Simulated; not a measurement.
Single-point calculation, with input and output: RbMnSe$_{2}$

- system: RbMnSe$_{2}$ (4 atoms in the cell)
- method: DFT LDA, scalar-relativistic, plane waves, PAW, spin-polarised

The structure derives from a Materials Project entry. Figures and captions count atoms from 1; the log counts them from 0 in places.

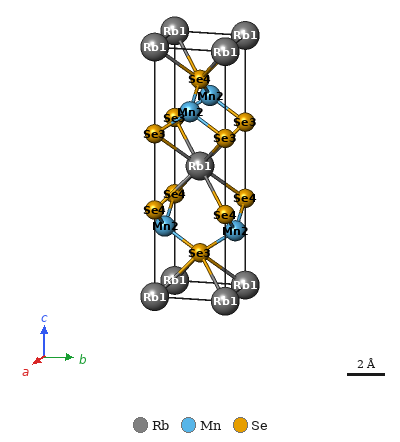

*The structure as given in the input (ball-and-stick view of the cell 2 times as large as that of the calculation, set on its symmetry axes, seen slightly off an axis; atoms are numbered from 1 in the order of the input). An atom can appear more than once, as a periodic image.*

Near neighbours in the periodic cell (some may lie outside the picture): Rb has 8 Se at 3.58 Å; Mn has 4 Se at 2.45 Å; Se has 2 Mn at 2.45 Å and 4 Rb at 3.58 Å.

The input:
```yaml
crystal:
  lattice:
    - [0.0, -4.043578, 0.0]
    - [4.043578, 0.0, 0.0]
    - [-2.021789, 2.021789, 7.067076]
  atoms:
    - { symbol: Rb, position: [0.0, 0.0, 0.0], spin: 0.02 }
    - { symbol: Mn, position: [0.25, 0.75, 0.5], spin: 3.65 }
    - { symbol: Se, position: [0.652579, 0.652579, 0.305158], spin: -0.05 }
    - { symbol: Se, position: [0.347421, 0.347421, 0.694842], spin: -0.05 }
magnetization:
  spin_polarized: true
basis:
  ecutwfc: 420
  fft_grid_basis: typed
kpoints:
  mp_grid: { grid: [8, 8, 8] }
hamiltonian:
  xc: lda
  pseudopotentials: { kind: paw }
scf:
  occupations: { method: gaussian, width: 0.05 }
output:
  forces: true
  stress: true
  eigenvalues: true
  bader: true
  write_density: true
  volumetric_format: npy
  populations: true
```

Command:
```bash
dft run input.yaml --threads 2 --pin off --max-ram 4096MiB --backend cpu --events-out ev --progress --plain --runs-dir out
```

Log:
```
Engine: dft, aarch64-unknown-linux-gnu
Pseudopotentials: kind: paw
Pseudopotential: Rb, paw, valence charge 9, recommended cutoff 420 eV (normal), Rb.paw
Pseudopotential: Mn, paw, valence charge 15, recommended cutoff 420 eV (normal), Mn.paw
Pseudopotential: Se, paw, valence charge 16, recommended cutoff 420 eV (normal), Se.paw
Functional definition: SPW92
  exchange = slater_x
  correlation = pw_c
Crystal: 4 atoms, lattice volume = 115.550 Å³
Basis set: ecut = 420 eV, 2251 PW (Γ)
Bands: 36, of which v1, the nominal top of the filled ones, is band 28 counted from 1 (27 counted from 0)
Symmetry: 8 space group operations
Space group: I-4m2 (ITA 119), of the structure as read, at distance tolerance 4.9e-5 Å
Magnetic group: BNS 119.315 (UNI 975), of the structure as read, at distance tolerance 4.9e-5 Å
k-points: 59 of 512 (time reversal used)
Non-local potential: Rb, projectors of the file, l = 0: 3, l = 1: 2, l = 2: 2
Non-local potential: Mn, projectors of the file, l = 0: 3, l = 1: 2, l = 2: 3, l = 3: 1
Non-local potential: Se, projectors of the file, l = 0: 2, l = 1: 2, l = 2: 3, l = 3: 1
PAW form: soft (Blöchl's): semilocal exchange-correlation on the pseudo side does not see the compensation charge
PAW frozen core: Rb, regenerated for the run's functional, and the local potential with it (the file was generated under x = pbe(κ = 0.804, μ = 0.2195149727645171), c = pbe(β = 0.06672455060314922))
PAW frozen core: Mn, regenerated for the run's functional, and the local potential with it (the file was generated under x = pbe(κ = 0.804, μ = 0.2195149727645171), c = pbe(β = 0.06672455060314922))
PAW frozen core: Se, regenerated for the run's functional, and the local potential with it (the file was generated under x = pbe(κ = 0.804, μ = 0.2195149727645171), c = pbe(β = 0.06672455060314922))
PAW one-centre angular grid: Rb, 110 points (default); XC on 64 Gauss nodes
PAW one-centre angular grid: Mn, 590 points (default); XC on 64 Gauss nodes
PAW one-centre angular grid: Se, 590 points (default); XC on 64 Gauss nodes
Initial density: superposition of atomic densities (chi_scale 0.1, normalization cell, long waves kept (reshape's long-wave potential 0.07 eV rms))
Starting moments: Σ|m| = 3.77 μB on 4 of 4 sites
Initial wavefunctions: pseudopotential atomic-orbital guess
Functional: x = slater, c = lda
SCF iter   1: F=—  HF=-17781.201902 eV  |F-HF|=—  |Δ(HF+E_count)|=         —  Δρ=4.52e-2 (↑4.52e-2 ↓1.95e-2)  dr2=5.74e0  dr2_m=4.05e-1  M=4.000 μB ∫|m|=4.243 μB  β_m=0.30  ethr=3.10e-3  ⟨swp⟩=7.3  Hψ=17672  notcnv=0  defer=3
Mixer restart at iter 1: flushing history
preconditioner: auto → Kerker (q_TF=auto, 2.418 Å⁻¹)  [metal: Δε(μ)=0.015 eV  Ē_g=9.516 eV  σ=0.050 eV  W_gap=0.17  n_scr=32 (ndim 8)  ℏωp=17.6 eV  f_vac=0.000  D(μ)=1.79/eV (n_scr^D=10)]
spin=Collinear: Kerker preconditioning applied to the charge; magnetization (m = ρ↑ − ρ↓) channel mixes plain (no charge-response kernel on spin).
SCF iter   2: F=—  HF=-17780.944930 eV  |F-HF|=—  |Δ(HF+E_count)|=   2.57e-1  Δρ=2.16e-2 (↑2.16e-2 ↓1.42e-2)  dr2=2.71e0  dr2_m=1.05e-1  M=4.000 μB ∫|m|=4.226 μB  β_m=0.45  ethr=3.10e-3  ⟨swp⟩=3.0  Hψ=7309  notcnv=0  defer=323
SCF iter   3: F=—  HF=-17780.692649 eV  |F-HF|=—  |Δ(HF+E_count)|=   2.52e-1  Δρ=7.70e-3 (↑7.70e-3 ↓6.85e-3)  dr2=8.34e-1  dr2_m=7.98e-3  M=4.000 μB ∫|m|=4.202 μB  β_m=0.59  ethr=3.10e-3  ⟨swp⟩=2.7  Hψ=5992  notcnv=0  defer=326
SCF iter   4: F=—  HF=-17780.627187 eV  |F-HF|=—  |Δ(HF+E_count)|=   6.55e-2  Δρ=5.94e-3 (↑5.94e-3 ↓3.54e-3)  dr2=2.34e-1  dr2_m=3.52e-3  M=4.000 μB ∫|m|=4.187 μB  β_m=0.79  ethr=1.49e-3  ⟨swp⟩=2.6  Hψ=6671  notcnv=0  defer=321
SCF iter   5: F=—  HF=-17780.604994 eV  |F-HF|=—  |Δ(HF+E_count)|=   2.22e-2  Δρ=1.61e-3 (↑1.61e-3 ↓1.50e-3)  dr2=4.09e-2  dr2_m=6.70e-4  M=4.000 μB ∫|m|=4.187 μB  β_m=0.81  ethr=4.19e-4  ⟨swp⟩=3.1  Hψ=6278  notcnv=0  defer=315
SCF iter   6: F=—  HF=-17780.594437 eV  |F-HF|=—  |Δ(HF+E_count)|=   1.06e-2  Δρ=1.13e-3 (↑1.08e-3 ↓1.13e-3)  dr2=9.28e-3  dr2_m=2.77e-5  M=4.000 μB ∫|m|=4.179 μB  β_m=0.80  ethr=7.30e-5  ⟨swp⟩=2.1  Hψ=8143  notcnv=0  defer=315
SCF iter   7: F=—  HF=-17780.596855 eV  |F-HF|=—  |Δ(HF+E_count)|=   2.42e-3  Δρ=1.04e-3 (↑4.10e-4 ↓1.04e-3)  dr2=3.15e-3  dr2_m=1.82e-4  M=4.000 μB ∫|m|=4.171 μB  β_m=0.90  ethr=1.66e-5  ⟨swp⟩=2.0  Hψ=7728  notcnv=0  defer=315
SCF iter   8: F=—  HF=-17780.597706 eV  |F-HF|=—  |Δ(HF+E_count)|=   8.50e-4  Δρ=2.06e-4 (↑2.06e-4 ↓2.04e-4)  dr2=1.76e-4  dr2_m=1.76e-6  M=4.000 μB ∫|m|=4.163 μB  β_m=0.95  ethr=5.63e-6  ⟨swp⟩=2.1  Hψ=5798  notcnv=0  defer=315
SCF iter   9: F=—  HF=-17780.597746 eV  |F-HF|=—  |Δ(HF+E_count)|=   4.06e-5  Δρ=1.22e-4 (↑8.06e-5 ↓1.22e-4)  dr2=7.57e-5  dr2_m=7.47e-7  M=4.000 μB ∫|m|=4.164 μB  β_m=0.98  ethr=3.15e-7  ⟨swp⟩=2.7  Hψ=7586  notcnv=0  defer=315
SCF iter  10: F=—  HF=-17780.597757 eV  |F-HF|=—  |Δ(HF+E_count)|=   1.05e-5  Δρ=2.71e-5 (↑2.21e-5 ↓2.71e-5)  dr2=5.78e-6  dr2_m=2.57e-8  M=4.000 μB ∫|m|=4.165 μB  β_m=0.99  ethr=1.35e-7  ⟨swp⟩=2.0  Hψ=5012  notcnv=0  defer=315
SCF iter  11: F=—  HF=-17780.597757 eV  |F-HF|=—  |Δ(HF+E_count)|=   7.48e-7  Δρ=1.59e-5 (↑1.59e-5 ↓6.69e-6)  dr2=5.96e-7  dr2_m=3.11e-8  M=4.000 μB ∫|m|=4.165 μB  β_m=0.99  ethr=1.03e-8  ⟨swp⟩=2.0  Hψ=5460  notcnv=0  defer=315
SCF iter  12: F=—  HF=-17780.597757 eV  |F-HF|=—  |Δ(HF+E_count)|=   1.01e-7  Δρ=1.30e-5 (↑1.30e-5 ↓9.30e-6)  dr2=5.32e-7  dr2_m=5.14e-9  M=4.000 μB ∫|m|=4.165 μB  β_m=0.85  ethr=1.06e-9  ⟨swp⟩=2.0  Hψ=7554  notcnv=0  defer=315
SCF iter  13: F=—  HF=-17780.597757 eV  |F-HF|=—  |Δ(HF+E_count)|=   2.82e-9  Δρ=4.66e-6 (↑4.66e-6 ↓4.15e-6)  dr2=9.08e-8  dr2_m=2.50e-10  M=4.000 μB ∫|m|=4.165 μB  β_m=0.92  ethr=9.51e-10  ⟨swp⟩=1.6  Hψ=4787  notcnv=0  defer=315
SCF iter  14: F=-17780.597757 eV  HF=-17780.597757 eV  |F-HF|=6.28e-9  |Δ(HF+E_count)|=  3.35e-10  Δρ=1.23e-6 (↑1.23e-6 ↓1.14e-6)  dr2=7.59e-9  dr2_m=1.72e-11  M=4.000 μB ∫|m|=4.165 μB  ethr=1.62e-10  ⟨swp⟩=10.2  Hψ=19603  notcnv=0
SCF 1 converged in 14 iterations: F = -17780.597757 eV  dr2 = 7.59e-9
  greatest PAW one-centre occupation: 1.003 electrons in one spin orbital (limit 2), on the Mn atom at site 1 (counted from 0), in its partial waves of l = 1
```

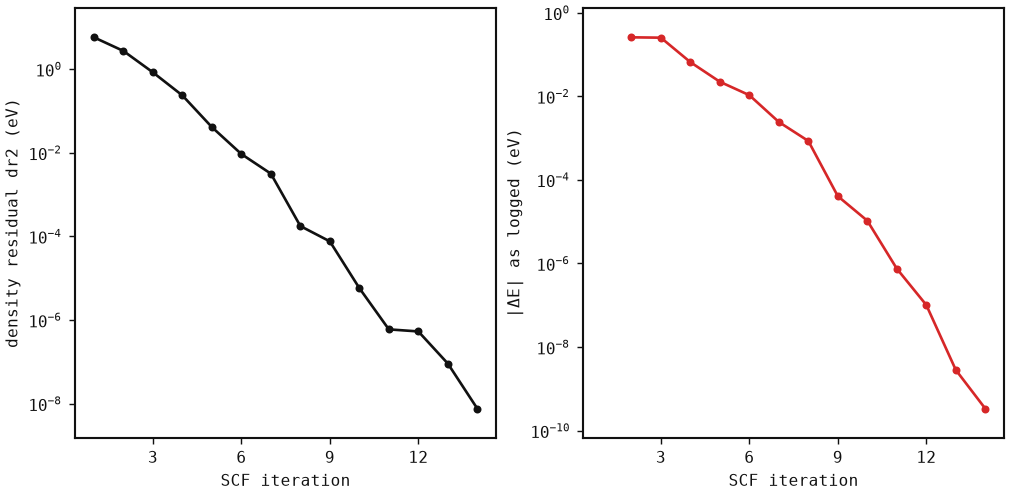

*Convergence of the self-consistent field: density residual dr2 and size of the energy change against the SCF iteration.*

The residual falls at every step.

```
SCF converged after 14 iterations
Magnetization: 4.0000 μB (30.0000 up, 26.0000 down)
Absolute magnetization: 4.1615 μB (∫|ρ↑−ρ↓|, with the PAW one-centre terms)
Spin contamination: 0.2013 ħ² per cell (⟨S²⟩ above its minimum at these occupations)
Per-site moments (μB) at R_I (Å): [(0.01684274967243401, 1.4773073628842268), (3.559364915592532, 1.009037604565601), (-0.02806006159955529, 1.009037604565601), (-0.02806006159955506, 1.009037604565601)]
Free energy (F): -17780.597757 eV
Harris-Foulkes:  -17780.597757 eV  (|F-HF|=6.28e-9)
Internal energy: -17780.595825 eV  (E = F + TS)
E sigma→0 (E₀):  -17780.596791 eV
Entropy (-TS):   -0.001933 eV (-0.483 meV/atom)
Fermi energy:    6.094969 eV
--- Per-component energies (eV) ---
  E_band       = -1248.675038
  E_kinetic    = 730.128339
  E_local      = -9280.665683  (includes V_loc(G=0)·N_el)
  E_nonlocal   = -749.460444
  E_hartree    = 4221.002089
  E_xc         = -446.100353
  E_vxc        = -474.728187  (∫ρ·V_xc dr)
  E_paw        = -7423.036351  (= ΣΔE_a)
  E_vpaw       = 84.052907  (= ΣTr[D̂ρ^β])
  E_aug_tail   = -0.001177  (compensation charges beyond the density's cutoff)
  E_ewald      = -4837.552181
  E_core_change = 5.089937  (= ΣΔE_core)
  E_smearing   = -0.001933  (= −TS)
  E_closure    = -0.000000  (closes the sum)
  Σ components = -17780.597757   (vs F -17780.597757, Δ=0.00e0)
--- Forces (eV/Å), atoms counted from 1 ---
  atom   1  Rb    -0.00000000    -0.00000000     0.00000000
  atom   2  Mn     0.00000000     0.00000000     0.00000000
  atom   3  Se     0.00000000    -0.00000000     0.37040100
  atom   4  Se    -0.00000000     0.00000000    -0.37040100
  max |Σ_I F_I| component: 5.55e-17 eV/Å
--- Stress (GPa, compression-positive) ---
       -4.349748       0.000000      -0.000000
        0.000000      -4.349748       0.000000
       -0.000000       0.000000      -4.174712
  P = ⅓ Tr σ = -4.2914 GPa (-42.914 kbar)
--- Band table (eV; the first three rows and the last of 118) ---
  k-point 0 ↑: bands = ["-74.4410", "-43.6265", "-43.4914", "-43.4914", "-41.0363", "-41.0346", "-41.0327", "-41.0327", "-41.0183", "-41.0182", "-40.9951", "-40.9951", "-40.9950", "-40.9949", "-20.5541", "-6.6327", "-6.2004", "-4.5201", "-4.5201", "-4.4555", "2.0576", "2.4398", "2.4398", "2.7720", "3.8377", "4.0592", "4.8510", "4.8510", "6.8163", "6.8512", "6.8512", "8.2337", "9.6584", "10.6659", "11.1299", "11.8772"]
  k-point 1 ↑: bands = ["-74.4410", "-43.6265", "-43.4914", "-43.4914", "-41.0363", "-41.0346", "-41.0327", "-41.0327", "-41.0183", "-41.0182", "-40.9951", "-40.9951", "-40.9950", "-40.9949", "-20.5541", "-6.6473", "-6.1810", "-4.5201", "-4.5201", "-4.4616", "2.0889", "2.4379", "2.4379", "2.7463", "3.8377", "4.0917", "4.8587", "4.8587", "6.6011", "6.8451", "6.8451", "8.4894", "9.6162", "10.4541", "11.3201", "11.9652"]
  k-point 2 ↑: bands = ["-74.4410", "-43.6265", "-43.4914", "-43.4914", "-41.0363", "-41.0347", "-41.0327", "-41.0327", "-41.0183", "-41.0182", "-40.9951", "-40.9951", "-40.9950", "-40.9949", "-20.5541", "-6.6785", "-6.1378", "-4.5200", "-4.5200", "-4.4764", "2.1750", "2.4333", "2.4333", "2.6747", "3.8377", "4.1828", "4.8774", "4.8774", "6.1967", "6.8301", "6.8301", "9.0051", "9.5142", "10.2336", "11.4075", "12.2111"]
  k-point 58 ↓: bands = ["-70.5887", "-41.0456", "-41.0453", "-41.0453", "-41.0422", "-41.0256", "-41.0256", "-40.9981", "-40.9981", "-40.9977", "-40.9975", "-39.8409", "-39.7552", "-39.7552", "-20.4959", "-5.8854", "-5.8310", "-4.8777", "-4.8767", "-4.5640", "2.0676", "3.1301", "3.2925", "3.8665", "4.5761", "4.6337", "6.6022", "6.7139", "7.0726", "7.2167", "7.6938", "10.8128", "10.8329", "11.7081", "12.5014", "13.0036"]
--- Löwdin populations: 4 sites ---
  site symbol       q [e]    m [muB]
     0     Rb      8.3002     0.0156
     1     Mn     14.0934     3.8735
     2     Se     16.6892     0.0126
     3     Se     16.6892     0.0126
  spilling = 0.004073 (of n_electrons = 56.000000)
--- Bader charges: 4 sites ---
  site symbol  charge [e]  shift [e]    m [muB]
     0     Rb      0.7586     0.0000     0.0314
     1     Mn      0.9161     0.0014     3.8466
     2     Se     -0.8374     0.0007     0.0610
     3     Se     -0.8374     0.0007     0.0610
  estimated error of the sums over rays = 4.3e-4 e
```

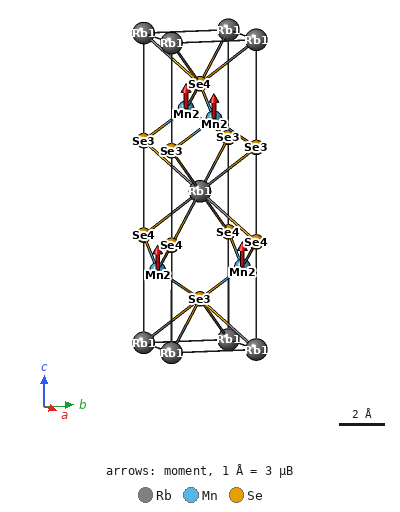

*Magnetic moments of the sites as red arrows (ball-and-stick view of the cell 2 times as large as that of the calculation, set on its symmetry axes, seen slightly off an axis; atoms are numbered from 1 in the order of the input); small moments hardly show. The run is collinear, so the axis drawn is arbitrary.*

Site moments: Mn2 (3.56 μB). They are counted near the atoms and needn't add up to the moment of the cell.

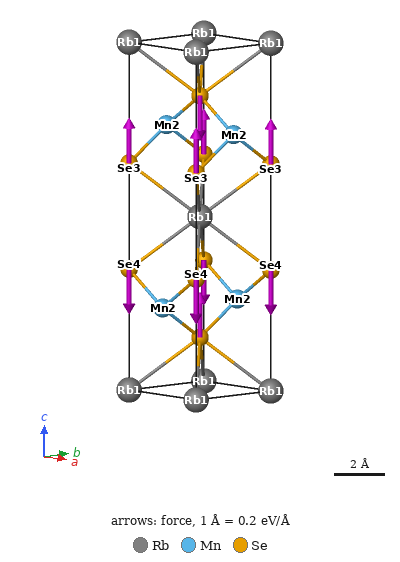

*Forces on the atoms as pink arrows (ball-and-stick view of the cell 2 times as large as that of the calculation, set on its symmetry axes, seen at an oblique angle; atoms are numbered from 1 in the order of the input).*

The largest act on Se3, Se4 (0.37 eV/Å). The geometry is not a stationary point of this energy.

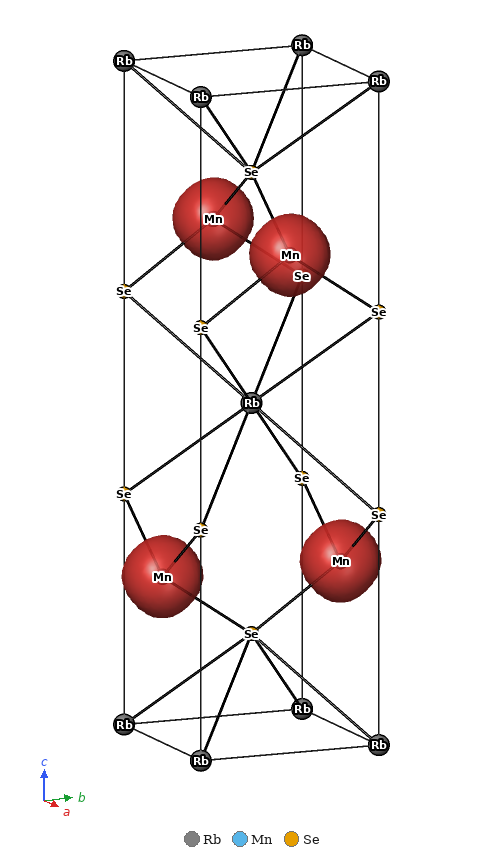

*Isosurface of the magnetisation density (up minus down) at +0.3 e/Å³ (red), seen slightly off an axis. Sticks mark near contacts. The outline is the cell set on symmetry axes.*

The cell of the calculation (4 atoms) carries 4.0 μB net. The fields are those of the smooth PAW valence density.

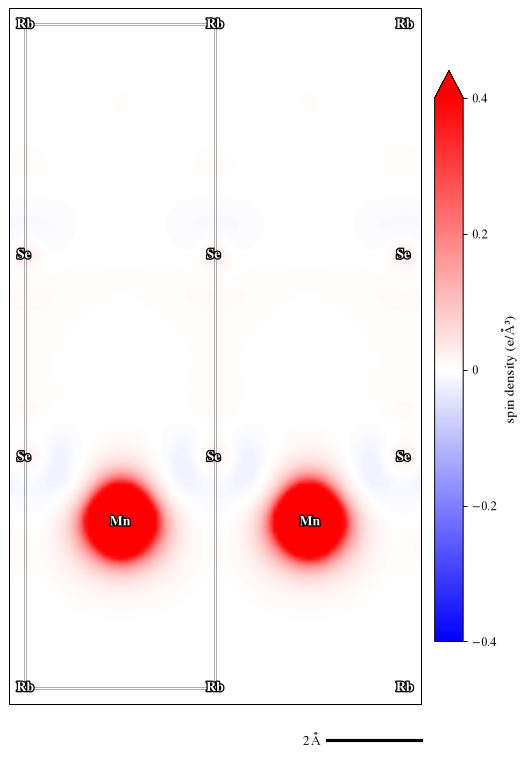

*Magnetisation density (up minus down) on the (010) plane of the conventional cell.*

The section cuts through Rb, Mn and Se sites. The cell of the calculation (4 atoms) carries 4.0 μB net.

Summary:

```json
{"quantity": "outcome", "value": "converged"}
{"quantity": "space group (tolerance 0.01 Å)", "value": "I-4m2 (119)"}
{"quantity": "electrons treated", "value": "56"}
{"quantity": "free energy", "value": "−17780.5978 eV"}
{"quantity": "Fermi energy", "value": "6.095 eV"}
{"quantity": "gap on the k-point mesh", "value": "none (metallic)"}
{"quantity": "net moment of the cell", "value": "4.00 μB"}
{"quantity": "integrated absolute moment", "value": "4.16 μB"}
{"quantity": "pressure", "value": "−4.29 GPa"}
{"quantity": "largest force (length of the vector)", "value": "0.370 eV/Å"}
{"quantity": "hardware", "value": "2 threads of Arm Neoverse N1, 98 GiB of memory available, shared host"}
{"quantity": "wall time", "value": "97 s (CPU time 3.2 min)"}
{"quantity": "peak memory", "value": "0.6 GiB"}
```
